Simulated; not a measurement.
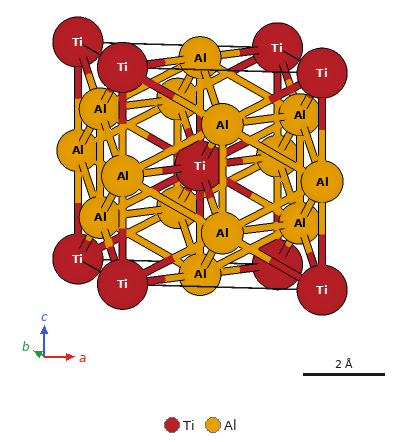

*The structure as given in the input (ball-and-stick view of the cell of the calculation, seen slightly off an axis).*

Near neighbours in the crystal (not all of them lie inside the picture): Ti has 12 Al at 2.72 to 2.89 Å; Al has 8 Al at 2.72 to 2.89 Å and 4 Ti at 2.72 to 2.89 Å.

# TiAl3: single-point calculation

System: TiAl3 (I4/mmm, 8 atoms in the cell).
Method: DFT, PBE, plane waves, PAW, no spin polarisation.

The structure derives from a Materials Project entry.

## Input file
```yaml
crystal:
  lattice:
    - [1.9232965227, 1.9232965227, -4.3069836286]
    - [1.9232965227, 1.9232965227, 4.3069836286]
    - [3.8470552351, -3.8470552351, 0.0]
  atoms:
    - { symbol: Ti, position: [0.5, 0.5, 0.5] }
    - { symbol: Ti, position: [0.0, 0.0, 0.0] }
    - { symbol: Al, position: [0.5, 0.5, 0.0] }
    - { symbol: Al, position: [0.0, 0.0, 0.5] }
    - { symbol: Al, position: [0.0, 0.5, 0.75] }
    - { symbol: Al, position: [0.5, 0.0, 0.25] }
    - { symbol: Al, position: [0.0, 0.5, 0.25] }
    - { symbol: Al, position: [0.5, 0.0, 0.75] }
basis:
  ecutwfc: 420
kpoints:
  mp_grid: { grid: [8, 8, 8] }
hamiltonian:
  xc: pbe
scf:
  occupations: { method: tetrahedron_uncorrected }
output:
  forces: true
  eigenvalues: true
  stress: true
```

Machine: 1 thread of Intel Xeon (Sapphire Rapids), 192 GiB of memory available, shared host.

Launch command:
```bash
dft run input.yaml --threads 1 --pin off --max-ram 2560MiB --backend cpu --events-out ev --progress --plain --runs-dir out
```

## Log
```
Engine: dft, x86_64-unknown-linux-gnu
Pseudopotentials: kind: paw
Pseudopotential: Ti, paw, valence charge 12, recommended cutoff 420 eV (normal), Ti.paw
Pseudopotential: Al, paw, valence charge 3, recommended cutoff 420 eV (normal), Al.paw
Functional definition: PBE
  parameter kappa = 0.804
  parameter beta = 0.06672455060314922
  exchange = pbe_x(kappa = kappa, mu = beta*pi^2/3)
  correlation = pbe_c(beta = beta)
Crystal: 8 atoms, lattice volume = 127.470 Å³
Basis set: ecut = 420 eV, 2529 PW (Γ), exchange–correlation on 72×72×80 points (8 copies of the dense FFT grid, shifted against one another)
Bands: 29, of which v1, the nominal top of the filled ones, is band 21 counted from 1 (20 counted from 0)
Symmetry: 16 space group operations
Space group: Fmmm (ITA 69), of the structure as read, at distance tolerance 5.0e-5 Å
k-points: 105 of 512
Non-local potential: Ti, projectors of the file, l = 0: 3, l = 1: 2, l = 2: 3, l = 3: 1
Non-local potential: Al, projectors of the file, l = 0: 2, l = 1: 2, l = 2: 1
PAW form: soft (Blöchl's): semilocal exchange-correlation on the pseudo side does not see the compensation charge
PAW one-centre angular grid: Ti, 590 points (default); XC on 64 Gauss nodes
PAW one-centre angular grid: Al, 110 points (default); XC on 64 Gauss nodes
Initial density: superposition of atomic densities (neutral atoms: chi_scale 0, normalization atom), corrected by the library's trained network
Initial wavefunctions: pseudopotential atomic-orbital guess
Functional: x = pbe(κ = 0.804, μ = 0.2195149727645171), c = pbe(β = 0.06672455060314922)
SCF iter   1: F=—  HF=-8227.473547 eV  |F-HF|=—  |Δ(HF+E_count)|=         —  Δρ=3.00e-3  dr2=1.70e-2  ethr=1.77e-3  ⟨swp⟩=6.5  Hψ=15072  notcnv=0
preconditioner: auto → Kerker (q_TF=auto, 2.267 Å⁻¹)  [metal: no gap  n_scr=20 (ndim 8)  ℏωp=16.8 eV  f_vac=0.000]
SCF iter   2: F=—  HF=-8227.471479 eV  |F-HF|=—  |Δ(HF+E_count)|=   2.07e-3  Δρ=1.66e-3  dr2=3.40e-3  ethr=4.06e-5  ⟨swp⟩=3.3  Hψ=5787  notcnv=0  defer=202
SCF iter   3: F=—  HF=-8227.471175 eV  |F-HF|=—  |Δ(HF+E_count)|=   3.03e-4  Δρ=8.78e-4  dr2=1.04e-3  ethr=8.09e-6  ⟨swp⟩=2.3  Hψ=4250  notcnv=0  defer=203
SCF iter   4: F=—  HF=-8227.471075 eV  |F-HF|=—  |Δ(HF+E_count)|=   1.01e-4  Δρ=2.84e-4  dr2=1.08e-4  ethr=2.48e-6  ⟨swp⟩=2.3  Hψ=4063  notcnv=0  defer=203
SCF iter   5: F=—  HF=-8227.471057 eV  |F-HF|=—  |Δ(HF+E_count)|=   1.80e-5  Δρ=4.38e-5  dr2=3.38e-6  ethr=2.58e-7  ⟨swp⟩=2.7  Hψ=4773  notcnv=0  defer=203
SCF iter   6: F=—  HF=-8227.470958 eV  |F-HF|=—  |Δ(HF+E_count)|=   9.90e-5  Δρ=4.65e-6  dr2=3.21e-8  ethr=2.38e-10  ⟨swp⟩=5.1  Hψ=13151  notcnv=0
SCF iter   7: F=-8227.470958 eV  HF=-8227.470958 eV  |F-HF|=1.09e-9  |Δ(HF+E_count)|=   5.43e-9  Δρ=9.40e-7  dr2=1.56e-9  ethr=7.64e-11  ⟨swp⟩=2.0  Hψ=9155  notcnv=0
SCF 1 converged in 7 iterations: F = -8227.470958 eV  dr2 = 1.56e-9
  greatest PAW one-centre occupation: 0.999 electrons in one spin orbital (limit 2), on the Ti atom at site 1 (counted from 0), in its partial waves of l = 0
```

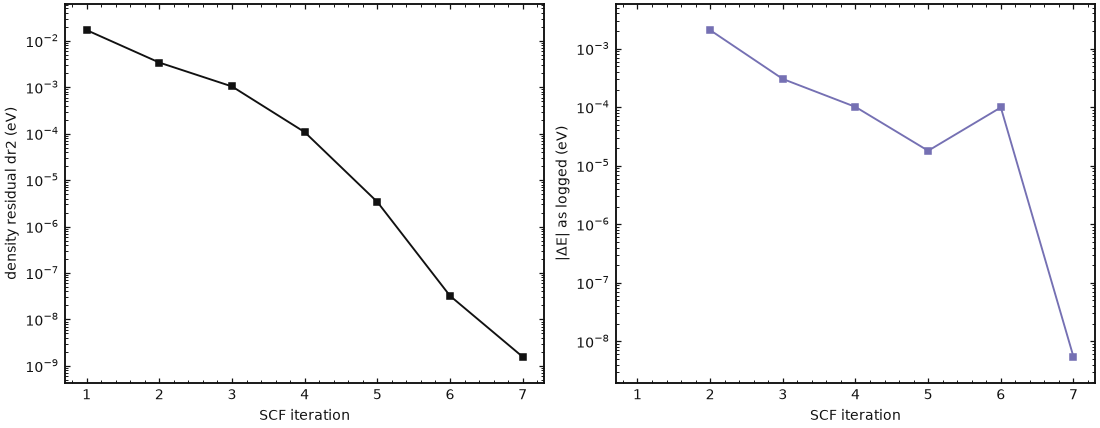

*Convergence of the self-consistent field: density residual dr2 and size of the energy change against the SCF iteration.*

The residual falls at every step.

```
SCF converged after 7 iterations
Free energy (F): -8227.470958 eV
Harris-Foulkes:  -8227.470958 eV  (|F-HF|=1.09e-9)
Internal energy: -8227.470368 eV  (E = F + TS)
E sigma→0 (E₀):  -8227.470958 eV
Entropy (-TS):   -0.000590 eV (-0.074 meV/atom)
Fermi energy:    9.483710 eV
--- Per-component energies (eV) ---
  E_band       = -308.875199
  E_kinetic    = 686.142140
  E_local      = -2393.232267  (includes V_loc(G=0)·N_el)
  E_nonlocal   = 80.353738
  E_hartree    = 1052.324815
  E_xc         = -435.688501
  E_vxc        = -420.749067  (∫ρ·V_xc dr)
  E_paw        = -4901.246529  (= ΣΔE_a)
  E_vpaw       = -366.037556  (= ΣTr[D̂ρ^β])
  E_aug_tail   = 0.000232  (compensation charges beyond the density's cutoff)
  E_ewald      = -2316.123997
  E_smearing   = -0.000590  (= −TS)
  E_closure    = 0.000000  (closes the sum)
  Σ components = -8227.470958   (vs F -8227.470958, Δ=0.00e0)
--- Forces (eV/Å), atoms counted from 1 ---
  atom   1  Ti    -0.00000000    -0.00000000    -0.00000000
  atom   2  Ti    -0.00000000     0.00000000    -0.00000000
  atom   3  Al     0.00000000     0.00000000    -0.00000000
  atom   4  Al     0.00000000     0.00000000    -0.00000000
  atom   5  Al     0.00000000     0.00000000    -0.00000000
  atom   6  Al     0.00000000     0.00000000    -0.00000000
  atom   7  Al    -0.00000000    -0.00000000     0.00000000
  atom   8  Al    -0.00000000    -0.00000000     0.00000000
  max |Σ_I F_I| component: 2.08e-17 eV/Å
--- Stress (GPa, compression-positive) ---
        0.077248      -0.037032       0.000000
       -0.037032       0.077248       0.000000
        0.000000       0.000000       0.008956
  P = ⅓ Tr σ = 0.0545 GPa (0.545 kbar)
--- Band table (eV; the first three rows and the last of 105) ---
  k-point 0: bands = ["-46.9787", "-46.9764", "-23.3181", "-23.3170", "-23.2956", "-23.2953", "-23.2204", "-23.2168", "-0.5349", "3.6907", "4.4261", "5.1302", "5.7702", "6.6434", "6.7955", "6.8887", "7.2963", "8.1189", "8.2783", "8.2783", "8.5227", "10.3153", "11.1959", "11.1962", "11.2292", "11.4151", "11.7159", "11.8370", "12.1544"]
  k-point 1: bands = ["-46.9786", "-46.9765", "-23.3174", "-23.3162", "-23.2966", "-23.2961", "-23.2203", "-23.2169", "-0.4542", "3.0500", "5.0397", "5.2016", "5.8080", "6.7114", "6.8255", "6.8429", "7.4536", "8.0196", "8.0269", "8.2717", "8.4934", "9.9350", "11.0124", "11.2863", "11.3208", "11.4433", "11.5667", "12.0799", "12.0848"]
  k-point 2: bands = ["-46.9784", "-46.9768", "-23.3153", "-23.3139", "-23.2994", "-23.2985", "-23.2199", "-23.2173", "-0.2139", "2.1901", "5.4141", "5.8230", "5.9179", "6.7127", "6.9033", "6.9159", "7.4463", "7.8013", "7.8165", "8.2565", "8.4202", "9.1785", "10.7094", "11.3900", "11.4751", "11.4793", "11.5185", "11.9079", "12.2628"]
  k-point 104: bands = ["-46.9775", "-46.9775", "-23.3075", "-23.3075", "-23.3066", "-23.3066", "-23.2199", "-23.2199", "2.1763", "2.1763", "3.0877", "3.0877", "5.3778", "5.3778", "5.8079", "5.8079", "9.2342", "9.2342", "9.2438", "9.2438", "9.7961", "9.7961", "10.5026", "10.5026", "11.1617", "11.1617", "11.8543", "11.8543", "14.3552"]
```

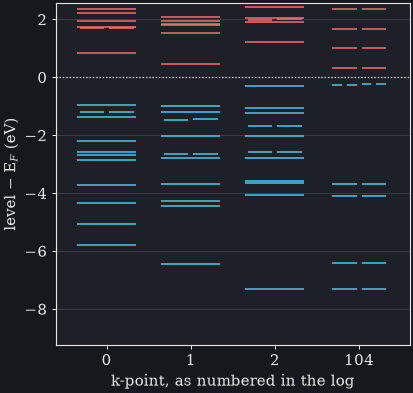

*Kohn–Sham levels near the Fermi level (dotted) at the few k-points that the log prints; levels within 0.02 eV of each other stand side by side.*

The system is metallic on the full mesh.

## Key numbers

| quantity | value |
| --- | --- |
| outcome | converged |
| space group (tolerance 0.01 Å) | I4/mmm (139) |
| electrons treated | 42 |
| free energy | −8227.4710 eV |
| Fermi energy | 9.484 eV |
| gap on the k-point mesh | none (metallic) |
| pressure | 0.05 GPa |
| largest force (length of the vector) | under 0.001 eV/Å |
| wall time | 22 s |
| peak memory | 0.6 GiB |

## Notes

Settings chosen away from the usual ones: scf.occupations.width removed; scf.occupations.method set to tetrahedron_uncorrected (from gaussian).
